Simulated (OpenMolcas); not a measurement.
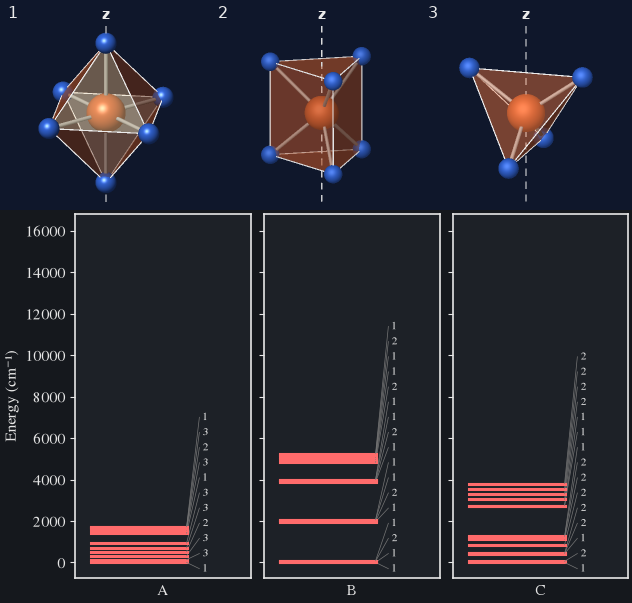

Fe⁴⁺ (3d⁴) among point charges in three arrangements (top) and its lowest levels in each (bottom, numbers are degeneracies). Computed with OpenMolcas: state-averaged SS-CASPT2, IPEA shift 0.25, imaginary shift 0.1 hartree, closed shells 3s 3p correlated, active space 4 electrons in the shell 3d, basis ANO-RCC-VDZP, DKH2 scalar Hamiltonian, spin-orbit coupling by RASSI with atomic mean-field integrals.

(1) 6 point charges of −2.2 e at 1.82 Å, arranged as: tetragonal octahedron (D4h), axial distortion 1.05
(2) 6 point charges of −1.5 e at 2.12 Å, arranged as: trigonal prism (D3h), axial distortion 0.98
(3) 4 point charges of −1.2 e at 1.9 Å, arranged as: tetrahedron (Td)

**Match the level schemes to the arrangements.**

A is (3). The ground level is A₁, non-degenerate, 100 % from states of spin multiplicity 5. The next level lies at 135 cm⁻¹ (T₁). B is (1). The ground level is A₁, non-degenerate, 100 % from states of spin multiplicity 5. The next level lies only 0.86 cm⁻¹ higher, so the two form a quasi-doublet; the first real gap is 61 cm⁻¹. C is (2). The ground level is A₁, non-degenerate, 100 % from states of spin multiplicity 5. The next level lies at 51 cm⁻¹ (E).

Limits of the model: point charges lack covalency, field too small at true ligand charges; small active space favours high spin, ground spin may be wrong.

Timing: 3 timed runs behind this took 6.2 to 8.2 s of wall time each, on one thread of Arm Neoverse V1 or Arm Neoverse V2. Launch command: `OMP_NUM_THREADS=1 MOLCAS_MEM=1689 MOLCAS_PROJECT=a pymolcas a.inp > a.log`. The hosts were shared with other jobs, which can slow a run.
